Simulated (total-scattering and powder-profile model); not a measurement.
# When intensities mislead: texture in Ga

Gallium, orthorhombic, space group Cmce (No. 64), a = 4.523 Å, b = 7.661 Å and c = 4.524 Å. The lines were simulated for Cu Kα₁ and Kα₂ radiation, once for crystallites that point in all directions alike and once for a sample with a preferred orientation. Lines that stand closer than their width are drawn as one, and each pattern is scaled to its own strongest.

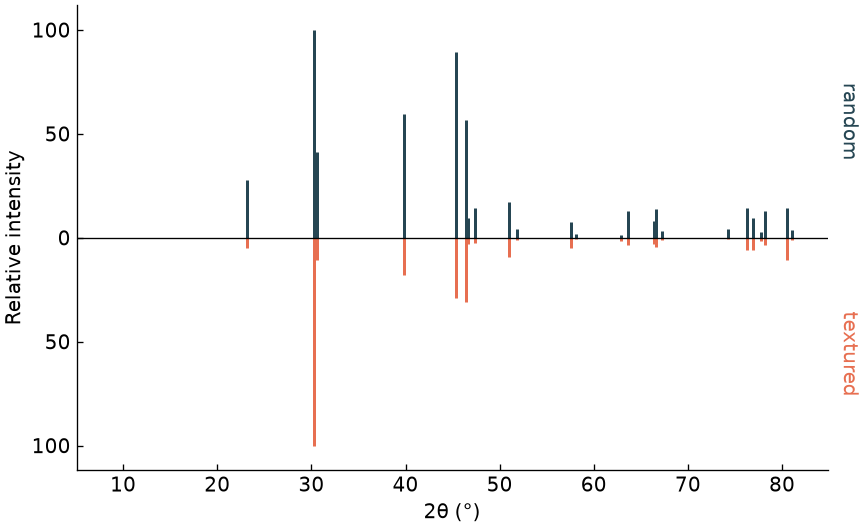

(131) at 45.4° changes most, from 89 % to 29 % of the strongest peak. The texture follows the March–Dollase function with parameter 0.5, under 1: crystallites lie mostly with (111) planes parallel to the sample's surface, as plates do, and reflections of planes near to them gain. Positions don't change, so such a pattern still fits the lattice but not the intensities that the structure alone would give.
